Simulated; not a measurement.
# Sr3Sn13Ir4: relaxation and properties, part 2 of 3

This session takes Sr3Sn13Ir4 and sets out to relax cell and atoms and see whether it has a gap, which orbitals make up the states near it and how charge is shared.

DFT PBEsol, scalar-relativistic, plane waves, PAW.

## Step 3: The relaxation

Changes to input.yaml since step 2:

```diff
@@ -49,3 +49,3 @@
 kpoints:
-  mp_grid: { grid: [2, 2, 2] }
+  mp_grid: { grid: [4, 4, 4] }
 hamiltonian:
@@ -58 +58,10 @@
   eigenvalues: true
+  write_density: true
+  write_potential: true
+  elf: true
+  volumetric_format: npy
+relax:
+  adjacent_minimum: "off"
+  f_tol: 0.005
+  max_steps: 80
+  cell: { stress_tol: 0.05 }
```

Launch:

```console
dft run input.yaml --threads 8 --pin off --max-ram 22528MiB --backend cpu --events-out ev --progress --plain --runs-dir out
```

The program printed:

```text
Warning: RAYON_NUM_THREADS=8 ignored (pool sized by the plan → 8); use --threads N
Engine: dft, x86_64-unknown-linux-gnu
Pseudopotentials: kind: paw
Pseudopotential: Sr, paw, valence charge 10, recommended cutoff 420 eV (normal), Sr.paw
Pseudopotential: Sn, paw, valence charge 14, recommended cutoff 420 eV (normal), Sn.paw
Pseudopotential: Ir, paw, valence charge 17, recommended cutoff 420 eV (normal), Ir.paw
Functional definition: PBEsol
  exchange = pbesol_x
  correlation = pbesol_c
Crystal: 40 atoms, lattice volume = 964.464 Å³
Basis set: ecut = 420 eV, 18853 PW (Γ), exchange–correlation on 144×144×144 points (8 copies of the dense FFT grid, shifted against one another)
Bands: 336, of which v1, the nominal top of the filled ones, is band 280 counted from 1 (279 counted from 0)
Symmetry: 48 space group operations
Space group: Pm-3n (ITA 223), of the structure as read, at distance tolerance 9.9e-5 Å
k-points: 10 of 64
Non-local potential: Sr, projectors of the file, l = 0: 3, l = 1: 2, l = 2: 2
Non-local potential: Sn, projectors of the file, l = 0: 2, l = 1: 2, l = 2: 2, l = 3: 2
Non-local potential: Ir, projectors of the file, l = 0: 3, l = 1: 2, l = 2: 2, l = 3: 1
PAW form: soft (Blöchl's): semilocal exchange-correlation on the pseudo side does not see the compensation charge
PAW frozen core: Sr, regenerated for the run's functional, and the local potential with it (the file was generated under x = pbe(κ = 0.804, μ = 0.2195149727645171), c = pbe(β = 0.06672455060314922))
PAW frozen core: Sn, regenerated for the run's functional, and the local potential with it (the file was generated under x = pbe(κ = 0.804, μ = 0.2195149727645171), c = pbe(β = 0.06672455060314922))
PAW frozen core: Ir, regenerated for the run's functional, and the local potential with it (the file was generated under x = pbe(κ = 0.804, μ = 0.2195149727645171), c = pbe(β = 0.06672455060314922))
PAW one-centre angular grid: Sr, 110 points (default); XC on 64 Gauss nodes
PAW one-centre angular grid: Sn, 590 points (default); XC on 64 Gauss nodes
PAW one-centre angular grid: Ir, 590 points (default); XC on 64 Gauss nodes
Initial density: superposition of atomic densities (neutral atoms: chi_scale 0, normalization atom), corrected by the library's trained network
Initial wavefunctions: pseudopotential atomic-orbital guess
Functional: x = pbesol(κ = 0.804, μ = 0.12345679012345678), c = pbesol(β = 0.046)
SCF iter   1: F=—  HF=-270059.035483 eV  |F-HF|=—  |Δ(HF+E_count)|=         —  Δρ=3.92e-3  dr2=2.11e-1  ethr=1.77e-3  ⟨swp⟩=8.7  Hψ=14872  notcnv=0  defer=113
preconditioner: auto → Kerker (q_TF=auto, 2.492 Å⁻¹)  [metal: Δε(μ)=0.012 eV  Ē_g=16.916 eV  σ=0.100 eV  W_gap=0.07  n_scr=250 (ndim 8)  ℏωp=26.3 eV  f_vac=0.000  D(μ)=19.79/eV (n_scr^D=122)]
SCF iter   2: F=—  HF=-270059.015763 eV  |F-HF|=—  |Δ(HF+E_count)|=   1.97e-2  Δρ=2.12e-3  dr2=1.04e-1  ethr=3.76e-5  ⟨swp⟩=2.3  Hψ=5289  notcnv=0  defer=129
SCF iter   3: F=—  HF=-270058.995674 eV  |F-HF|=—  |Δ(HF+E_count)|=   2.01e-2  Δρ=5.63e-4  dr2=1.47e-2  ethr=1.86e-5  ⟨swp⟩=2.0  Hψ=3643  notcnv=0  defer=129
SCF iter   4: F=—  HF=-270058.992537 eV  |F-HF|=—  |Δ(HF+E_count)|=   3.14e-3  Δρ=1.78e-4  dr2=6.39e-4  ethr=2.62e-6  ⟨swp⟩=2.0  Hψ=3807  notcnv=0  defer=129
SCF iter   5: F=—  HF=-270058.992395 eV  |F-HF|=—  |Δ(HF+E_count)|=   1.42e-4  Δρ=5.71e-5  dr2=8.03e-5  ethr=1.14e-7  ⟨swp⟩=2.0  Hψ=4049  notcnv=0  defer=129
SCF iter   6: F=—  HF=-270058.993096 eV  |F-HF|=—  |Δ(HF+E_count)|=   7.01e-4  Δρ=1.52e-5  dr2=4.68e-6  ethr=1.43e-8  ⟨swp⟩=2.0  Hψ=4176  notcnv=0  defer=131
SCF iter   7: F=—  HF=-270058.993095 eV  |F-HF|=—  |Δ(HF+E_count)|=   9.42e-7  Δρ=4.36e-6  dr2=2.92e-7  ethr=8.36e-10  ⟨swp⟩=2.0  Hψ=5407  notcnv=0  defer=131
SCF iter   8: F=-270058.993095 eV  HF=-270058.993095 eV  |F-HF|=1.48e-8  |Δ(HF+E_count)|=   5.69e-8  Δρ=1.46e-6  dr2=2.48e-8  ethr=1.79e-11  ⟨swp⟩=17.2  Hψ=28215  notcnv=0
SCF 1 converged in 8 iterations: F = -270058.993095 eV  dr2 = 2.48e-8
relax step   1: F+E_penalty+E_count = -270058.99309522 eV  Δ(F+E_penalty+E_count) = +0.000e0 eV  max|allowed force component| = 4.848e-2 eV/Å  Δτ_max = 0.0000 Å  P = -2.073 GPa  Ω = 964.464 Å³  (8 SCF iters, dr2 threshold 1.00e-7 eV, accepted)
[... 14 lines left out ...]
relax step   2: F+E_penalty+E_count = -270058.95712182 eV  Δ(F+E_penalty+E_count) = +3.597e-2 eV  max|allowed force component| = 5.087e-2 eV/Å  Δτ_max = 0.0241 Å  P = +2.715 GPa  Ω = 913.277 Å³  energy of the carried Pulay correction = +1.583e-2 eV  (7 SCF iters, dr2 threshold 4.00e-6 eV, rejected (line search))
[... 14 lines left out ...]
relax step   3: F+E_penalty+E_count = -270059.16294820 eV  Δ(F+E_penalty+E_count) = -1.699e-1 eV  max|allowed force component| = 2.721e-3 eV/Å  Δτ_max = 0.0151 Å  P = -0.132 GPa  Ω = 941.288 Å³  energy of the carried Pulay correction = +7.063e-3 eV  (9 SCF iters, accepted)
[... 11 lines left out ...]
relax step   4: F+E_penalty+E_count = -270059.16396787 eV  Δ(F+E_penalty+E_count) = -1.020e-3 eV  max|allowed force component| = 5.407e-4 eV/Å  Δτ_max = 0.0002 Å  P = +0.008 GPa  Ω = 939.816 Å³  energy of the carried Pulay correction = +7.518e-3 eV  (6 SCF iters, dr2 threshold 4.37e-8 eV, accepted)
[... 17 lines left out ...]
relax step   5: F+E_penalty+E_count = -270059.15626646 eV  Δ(F+E_penalty+E_count) = +7.701e-3 eV  max|allowed force component| = 6.995e-4 eV/Å  Δτ_max = 0.0000 Å  P = +0.011 GPa  Ω = 939.816 Å³  stress off target by 1.10e-2 GPa  SCF on the basis re-selected at this cell (its energy is not comparable with the rows above)  (9 SCF iters)
basis re-selected at this cell: Δ(F+E_penalty+E_count) = +7.701e-3 eV, ΔP = +0.003 GPa vs the last step (what re-selecting the basis moved, of the pressure what is left beyond the Pulay correction that the steps carried, after the strain that the cell walked since its last selection, with what the two solves' SCF thresholds leave and, on support functions, any second-order correction that the steps lacked; it is no measure of the basis error at this ecutwfc). This SCF's stress stands 1.10e-2 GPa from its target on what of the cell is left free (relax.cell.stress_tol is 5.00e-2 GPa) and its largest allowed force component is 6.99e-4 eV/Å (relax.f_tol is 5.00e-3 eV/Å): within both
SCF converged after 9 iterations
Free energy (F): -270059.156266 eV
Harris-Foulkes:  -270059.156266 eV  (|F-HF|=1.75e-10)
Internal energy: -270059.054897 eV  (E = F + TS)
E sigma→0 (E₀):  -270059.105582 eV
Entropy (-TS):   -0.101370 eV (-2.534 meV/atom)
Fermi energy:    13.000469 eV
--- Per-component energies (eV) ---
  E_band       = -3834.946576
  E_kinetic    = 11375.218930
  E_local      = -40600.621473  (includes V_loc(G=0)·N_el)
  E_nonlocal   = 1043.271413
  E_hartree    = 20830.707856
  E_xc         = -13037.025258
  E_vxc        = -5909.328026  (∫ρ·V_xc dr)
  E_paw        = -194305.358798  (= ΣΔE_a)
  E_vpaw       = -11404.903635  (= ΣTr[D̂ρ^β])
  E_aug_tail   = 0.000515  (compensation charges beyond the density's cutoff)
  E_ewald      = -55375.582277
  E_core_change = 10.334197  (= ΣΔE_core)
  E_smearing   = -0.101370  (= −TS)
  E_closure    = 0.000000  (closes the sum)
  Σ components = -270059.156266   (vs F -270059.156266, Δ=0.00e0)
--- Forces (eV/Å), atoms counted from 1 ---
  atom   1  Sr    -0.00000000     0.00000000     0.00000000
  atom   2  Sr     0.00000000     0.00000000     0.00000000
  atom   3  Sr     0.00000000     0.00000000     0.00000000
  atom   4  Sr     0.00000000    -0.00000000     0.00000000
  atom   5  Sr    -0.00000000    -0.00000000    -0.00000000
  atom   6  Sr    -0.00000000    -0.00000000    -0.00000000
  atom   7  Sn    -0.00000000     0.00000000    -0.00000000
  atom   8  Sn    -0.00000000     0.00000000    -0.00000000
  atom   9  Sn    -0.00028380    -0.00069949    -0.00000000
  atom  10  Sn     0.00069949    -0.00000000    -0.00028380
  atom  11  Sn     0.00000000     0.00028380     0.00069949
  atom  12  Sn     0.00028380     0.00069949     0.00000000
  atom  13  Sn    -0.00069949     0.00000000     0.00028380
  atom  14  Sn    -0.00000000    -0.00028380    -0.00069949
  atom  15  Sn    -0.00028380     0.00069949     0.00000000
  atom  16  Sn     0.00069949    -0.00000000     0.00028380
  atom  17  Sn     0.00028380    -0.00069949    -0.00000000
  atom  18  Sn    -0.00069949     0.00000000    -0.00028380
  atom  19  Sn     0.00000000    -0.00028380     0.00069949
  atom  20  Sn    -0.00000000     0.00028380    -0.00069949
  atom  21  Sn    -0.00028380    -0.00000000    -0.00069949
  atom  22  Sn     0.00069949    -0.00028380     0.00000000
  atom  23  Sn    -0.00000000     0.00069949     0.00028380
  atom  24  Sn     0.00028380     0.00000000     0.00069949
  atom  25  Sn    -0.00069949     0.00028380    -0.00000000
  atom  26  Sn     0.00000000    -0.00069949    -0.00028380
  atom  27  Sn    -0.00028380    -0.00000000     0.00069949
  atom  28  Sn     0.00069949     0.00028380     0.00000000
  atom  29  Sn     0.00028380     0.00000000    -0.00069949
  atom  30  Sn    -0.00069949    -0.00028380    -0.00000000
  atom  31  Sn    -0.00000000     0.00069949    -0.00028380
  atom  32  Sn     0.00000000    -0.00069949     0.00028380
  atom  33  Ir     0.00000000     0.00000000     0.00000000
  atom  34  Ir    -0.00000000    -0.00000000     0.00000000
  atom  35  Ir    -0.00000000     0.00000000    -0.00000000
  atom  36  Ir     0.00000000    -0.00000000    -0.00000000
  atom  37  Ir    -0.00000000     0.00000000     0.00000000
  atom  38  Ir     0.00000000    -0.00000000    -0.00000000
  atom  39  Ir     0.00000000    -0.00000000    -0.00000000
  atom  40  Ir    -0.00000000     0.00000000     0.00000000
  max |Σ_I F_I| component: 2.48e-17 eV/Å
--- Stress (GPa, compression-positive) ---
        0.011017      -0.000000       0.000000
       -0.000000       0.011017       0.000000
        0.000000       0.000000       0.011017
  P = ⅓ Tr σ = 0.0110 GPa (0.110 kbar)
--- Band table (eV; the first three rows and the last of 10) ---
  k-point 0: bands = ["-78.7388", "-78.7388", "-78.7388", "-78.7388", "-78.7388", "-78.7388", "-78.7388", "-78.7388", "-35.7221", "-35.7218", "-35.7218", "-35.7218", "-35.7214", "-35.7214", "-35.7214", "-35.7211", "-35.5965", "-35.5965", "-35.5963", "-35.5963", "-35.5963", "-35.5962", "-35.5962", "-35.5962", "-35.5960", "-35.5960", "-35.5960", "-35.5959", "-35.5959", "-35.5959", "-35.5956", "-35.5956", "-21.9800", "-21.9796", "-21.9796", "-21.9788", "-21.9788", "-21.9788", "-8.4214", "-8.4214", "-8.3969", "-8.3933", "-8.3933", "-8.3933", "-8.3855", "-8.3855", "-8.3806", "-8.3806", "-8.3806", "-8.3714", "-8.3714", "-8.3714", "-8.3579", "-8.3579", "-8.3579", "-8.3562", "-8.3556", "-8.3556", "-8.3508", "-8.3508", "-8.3508", "-8.3452", "-8.3452", "-8.3452", "-8.3346", "-8.3346", "-8.3346", "-8.3146", "-8.3134", "-8.3134", "-8.3134", "-8.3054", "-8.3054", "-8.3054", "-8.2977", "-8.2689", "-8.2689", "-8.2689", "-8.2648", "-8.2648", "-8.2642", "-8.2642", "-8.2642", "-8.2618", "-8.2618", "-8.2618", "-8.2589", "-8.2589", "-8.2589", "-8.2527", "-8.2527", "-8.2499", "-8.2499", "-8.2499", "-8.2440", "-8.2440", "-8.2439", "-8.2439", "-8.2439", "-8.2339", "-8.2339", "-8.2339", "-8.2298", "-8.2298", "-8.2298", "-8.2276", "-8.2254", "-8.2254", "-8.2254", "-8.2231", "-8.2231", "-8.2231", "-8.2227", "-8.2227", "-8.2227", "-8.2227", "-8.2227", "-8.2227", "-8.2223", "-8.2126", "-8.2126", "-8.2095", "-8.2095", "-8.2095", "-8.2012", "-8.2012", "-8.2012", "-8.1977", "-8.1977", "-8.1977", "-8.1977", "-8.1977", "-8.1932", "-8.1932", "-8.1903", "-8.1903", "-8.1903", "-8.1850", "-8.1850", "-8.1850", "-8.1849", "-8.1695", "-8.1664", "-8.1664", "-8.1664", "-8.1650", "-8.1650", "-8.1650", "-8.1631", "-8.1631", "-8.1514", "-8.1514", "-8.1514", "-8.1286", "-8.1286", "-8.1286", "-8.1254", "-8.1254", "-8.1186", "-8.1186", "-8.1186", "-8.1124", "-8.1085", "-8.1085", "-8.1085", "-8.1058", "-8.1058", "-8.1058", "-4.1938", "-4.1938", "-4.1818", "-4.1290", "-4.1290", "-4.1290", "-4.1236", "-4.1236", "-4.1236", "-4.1021", "-4.1021", "-4.1021", "-4.0961", "-4.0961", "-4.0961", "-4.0897", "-4.0897", "-4.0897", "2.0376", "3.1924", "3.5896", "3.5896", "3.5896", "4.2311", "4.2311", "4.6523", "4.6523", "4.6523", "5.2202", "5.2202", "5.2202", "5.2839", "5.2839", "5.2839", "5.4159", "5.4159", "5.5283", "6.4927", "6.4927", "6.4927", "6.9728", "6.9728", "6.9728", "7.2587", "7.5655", "8.4058", "8.4058", "8.4058", "8.4640", "8.4640", "9.1732", "9.1732", "9.1732", "9.1974", "9.1974", "9.1974", "9.3156", "9.3156", "9.3156", "9.5009", "9.5009", "9.5009", "9.5700", "9.5700", "9.5700", "9.6066", "9.6984", "9.6984", "10.0163", "10.0163", "10.0163", "10.2665", "10.2665", "10.2665", "10.2840", "10.2840", "10.2840", "10.2978", "10.2978", "10.2978", "10.3022", "10.3483", "10.3483", "10.5806", "10.6152", "10.6152", "11.2520", "11.2665", "11.2665", "11.2665", "11.2745", "11.2745", "11.3841", "11.3841", "11.3841", "11.6169", "11.6169", "11.7989", "11.7989", "11.7989", "11.9495", "11.9495", "11.9495", "12.3345", "12.3345", "12.3345", "12.4216", "12.4216", "12.4216", "12.4620", "12.4620", "12.4909", "12.6196", "12.6769", "12.6769", "12.6769", "13.3539", "13.3539", "14.2271", "14.2271", "14.2271", "14.7074", "14.7074", "14.7074", "14.9615", "14.9615", "14.9615", "14.9876", "14.9876", "14.9876", "15.2863", "15.2863", "15.3585", "15.4325", "15.4325", "15.4325", "15.8024", "15.8024", "15.8024", "15.9112", "15.9112", "15.9112", "16.1853", "16.1853", "16.1853", "16.3822", "16.3822", "16.3822", "16.4410", "17.0494", "17.0494", "17.0494", "17.1393", "17.1393", "17.2208", "17.2208", "17.2208", "17.4580", "17.7326", "17.7326", "17.7326", "17.8828", "17.8828", "17.8828", "18.1293", "18.1293", "18.1299", "18.1299"]
[... 3 lines left out ...]
--- Relaxed structure (4 steps of the walk, 3 accepted, 1 SCFs on fresh bases) ---
  F+E_penalty+E_count = -270059.15626646 eV   max|allowed force component| = 6.995e-4 eV/Å   (the final SCF, on the basis selected at the relaxed cell)
  cell:  # Å, volume = 939.8156 Å³
    - [9.795220614839588, -5.697542752145572e-34, 0.0]
    - [-2.407412430484045e-35, 9.795220614839588, 0.0]
    - [7.703719777548943e-34, 0.0, 9.795220614839588]
  atoms:
    - { symbol: Sr, position: [-2.1878569056135117e-20, 0.49999999999999994, 0.24999999999999997] }
    - { symbol: Sr, position: [0.49999999999999994, 0.7499999999999999, 7.681503869238658e-21] }
    - { symbol: Sr, position: [0.24999999999999997, -6.09033521061065e-20, 0.49999999999999994] }
    - { symbol: Sr, position: [-2.1878569056135117e-20, 0.49999999999999994, 0.7499999999999999] }
    - { symbol: Sr, position: [0.49999999999999994, 0.24999999999999997, 7.68150386923866e-21] }
    - { symbol: Sr, position: [0.7499999999999999, -6.090335210610651e-20, 0.49999999999999994] }
    - { symbol: Sn, position: [-2.1878569056135063e-20, -6.090335210610651e-20, 7.681503869238661e-21] }
    - { symbol: Sn, position: [0.49999999999999994, 0.49999999999999994, 0.49999999999999994] }
    - { symbol: Sn, position: [0.1524487722190939, 0.699441406537002, 7.68150386923866e-21] }
    - { symbol: Sn, position: [0.3005585934629978, -6.090335210610653e-20, 0.1524487722190939] }
    - { symbol: Sn, position: [-2.1878569056135096e-20, 0.8475512277809061, 0.3005585934629978] }
    - { symbol: Sn, position: [0.8475512277809061, 0.3005585934629978, 7.681503869238655e-21] }
    - { symbol: Sn, position: [0.699441406537002, -6.090335210610652e-20, 0.8475512277809061] }
    - { symbol: Sn, position: [-2.18785690561351e-20, 0.1524487722190939, 0.699441406537002] }
    - { symbol: Sn, position: [0.1524487722190939, 0.3005585934629978, 7.68150386923866e-21] }
    - { symbol: Sn, position: [0.3005585934629978, -6.090335210610653e-20, 0.8475512277809061] }
    - { symbol: Sn, position: [0.8475512277809061, 0.699441406537002, 7.681503869238657e-21] }
    - { symbol: Sn, position: [0.699441406537002, -6.090335210610652e-20, 0.1524487722190939] }
    - { symbol: Sn, position: [-2.1878569056135117e-20, 0.1524487722190939, 0.3005585934629978] }
    - { symbol: Sn, position: [-2.187856905613511e-20, 0.8475512277809061, 0.699441406537002] }
    - { symbol: Sn, position: [0.6524487722190939, 0.49999999999999994, 0.1994414065370021] }
    - { symbol: Sn, position: [0.8005585934629977, 0.6524487722190939, 0.49999999999999994] }
    - { symbol: Sn, position: [0.49999999999999994, 0.8005585934629977, 0.3475512277809061] }
    - { symbol: Sn, position: [0.3475512277809061, 0.49999999999999994, 0.8005585934629977] }
    - { symbol: Sn, position: [0.1994414065370021, 0.3475512277809061, 0.49999999999999994] }
    - { symbol: Sn, position: [0.49999999999999994, 0.1994414065370021, 0.6524487722190939] }
    - { symbol: Sn, position: [0.6524487722190939, 0.49999999999999994, 0.8005585934629977] }
    - { symbol: Sn, position: [0.8005585934629977, 0.3475512277809061, 0.49999999999999994] }
    - { symbol: Sn, position: [0.3475512277809061, 0.49999999999999994, 0.1994414065370021] }
    - { symbol: Sn, position: [0.1994414065370021, 0.6524487722190939, 0.49999999999999994] }
    - { symbol: Sn, position: [0.49999999999999994, 0.8005585934629977, 0.6524487722190939] }
    - { symbol: Sn, position: [0.49999999999999994, 0.1994414065370021, 0.3475512277809061] }
    - { symbol: Ir, position: [0.24999999999999997, 0.7499999999999999, 0.24999999999999997] }
    - { symbol: Ir, position: [0.7499999999999999, 0.24999999999999997, 0.7499999999999999] }
    - { symbol: Ir, position: [0.24999999999999997, 0.24999999999999997, 0.7499999999999999] }
    - { symbol: Ir, position: [0.7499999999999999, 0.7499999999999999, 0.24999999999999997] }
    - { symbol: Ir, position: [0.7499999999999999, 0.24999999999999997, 0.24999999999999997] }
    - { symbol: Ir, position: [0.24999999999999997, 0.7499999999999999, 0.7499999999999999] }
    - { symbol: Ir, position: [0.7499999999999999, 0.7499999999999999, 0.7499999999999999] }
    - { symbol: Ir, position: [0.24999999999999997, 0.24999999999999997, 0.24999999999999997] }
```

It took 9.8 min on 8 threads of Intel Xeon at 2.50GHz (Skylake/Cascade Lake), shared host; peak memory 11 GiB.

The steps of the relaxation:

| step | energy from step 1 (eV/cell) | largest force component (eV/Å) | pressure (GPa) | volume (Å³) |
| --- | --- | --- | --- | --- |
| 1 | 0.0000 | 0.0485 | -2.07 | 964.46 |
| 2 | 0.0360 | 0.0509 | 2.71 | 913.28 |
| 3 | -0.1699 | 0.0027 | -0.13 | 941.29 |
| 4 | -0.1709 | 0.0005 | 0.01 | 939.82 |
| 5 | -0.1632 | 0.0007 | 0.01 | 939.82 |

Step 1 is the start. Step 5 repeats the geometry before it on a plane-wave basis chosen anew for that cell, so its energy need not be comparable with the rows above. Step 2 was tried and not accepted.

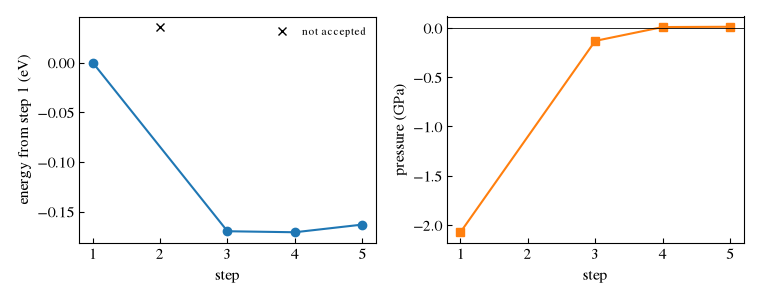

Energy and pressure along the relaxation.

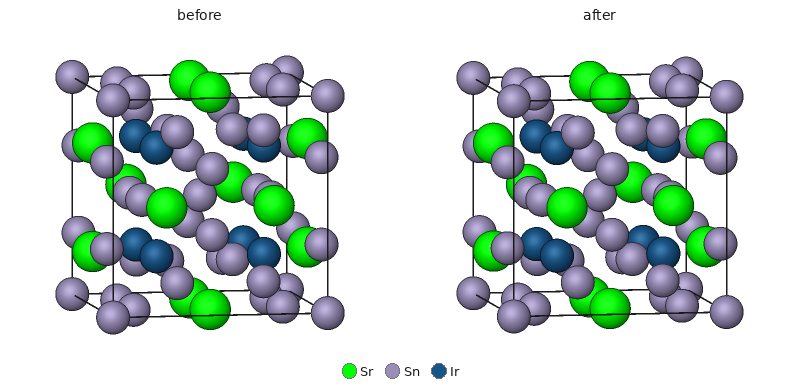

Before and after, at one scale.

|  | before | after | change |
| --- | --- | --- | --- |
| a (Å) | 9.880 | 9.795 | -0.9 % |
| b (Å) | 9.880 | 9.795 | -0.9 % |
| c (Å) | 9.880 | 9.795 | -0.9 % |
| volume (Å³/atom) | 24.11 | 23.50 | -2.6 % |
| shortest distance (Å) | 2.696 | 2.675 | -0.8 % |
| space group (0.01 Å) | Pm-3n | Pm-3n | same |

The run keeps the 48 symmetry operations of the start, so it could not have lowered the symmetry.

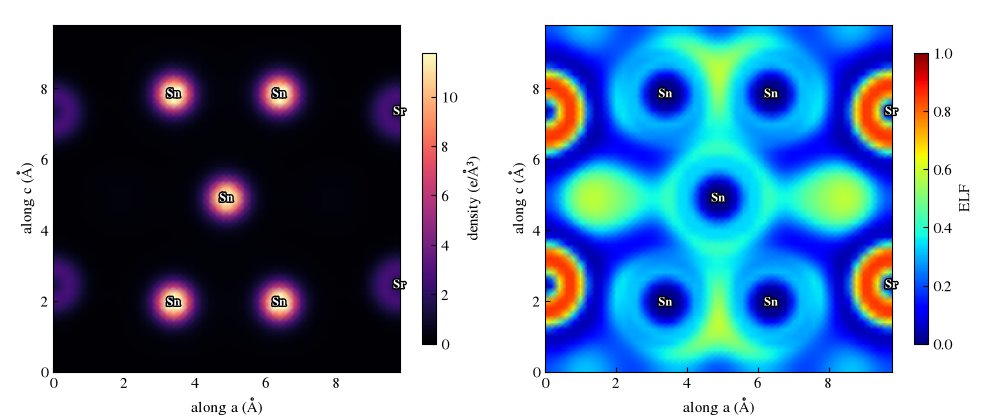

Density (left) and ELF (right) in a lattice plane of the grid's cell (edges 9.80 and 9.80 Å, at 0.500 of the third edge), which holds Sr and Sn. Only atoms in the plane are labelled; the density scale stops at 11.77 e/Å³. Both are smooth fields of the valence electrons: close to the nuclei they are not physical.

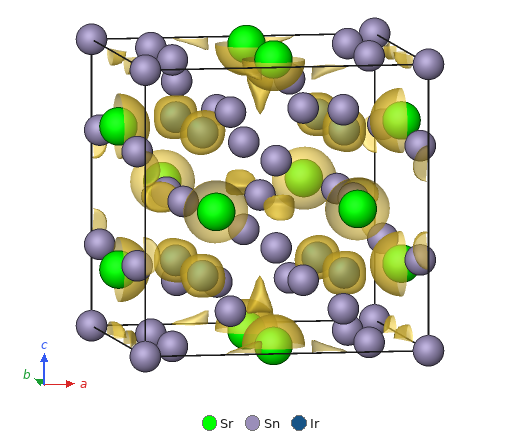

Surface of ELF = 0.52, drawn in one cell.

Outside the cores ELF peaks at 0.59 on the Sn–Sn line, 1.6 Å from Sn; 0.58 between the atoms, 1.5 Å from Sn.

(Continued in part 3 of 3.)
